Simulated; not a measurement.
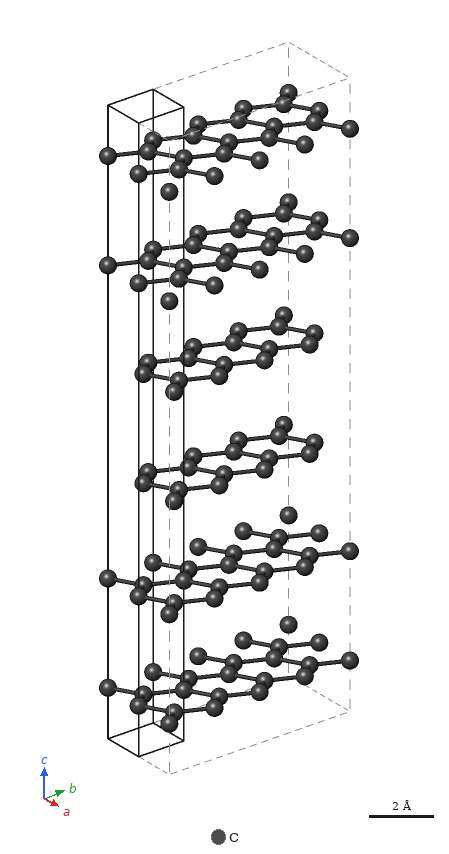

Structure drawing (ball-and-stick), viewed slightly off an axis. The structure is repeated 2×4×1 times; solid lines mark one conventional unit cell.

C, space group R-3m (No. 166), a = 2.40 Å, b = 2.40 Å, c = 20.59 Å, α = 90.00°, β = 90.00°, γ = 120.00°.

Run with DFT LDA, scalar-relativistic, plane waves, PAW and these settings: an energy cutoff of 420 eV, k-grid 18×18×2, Gaussian smearing of 0.01 eV, no spin polarisation.

> Is it conducting or gapped at this level?

A metal: bands cross the Fermi level.

> Would the cell expand or shrink if it could?

The computed pressure is 18.6 GPa (compressed: it would expand). The stress isn't hydrostatic: its largest component is 27.9 GPa.

Starting structure: a structure listed in the Materials Project. The cell was then strained or its atoms displaced on purpose. The program was used for an electronic-structure calculation on it.

At this level of theory the run's own cell isn't at rest (compressed, at 19 GPa), so its distances can differ from those at equilibrium, the more so the softer the solid.

Cost: the run behind this (12 atoms in its input, 2 SCF iterations) took 65 s (wall time) on one thread of virtual AMD Turin (Zen 5), with a peak memory of 0.49 GiB. Launch command: `dft run input.yaml --threads 1 --pin off --max-ram 2560MiB --backend cpu --events-out ev --progress --plain --runs-dir out`. The host was shared, and the program was a development build.
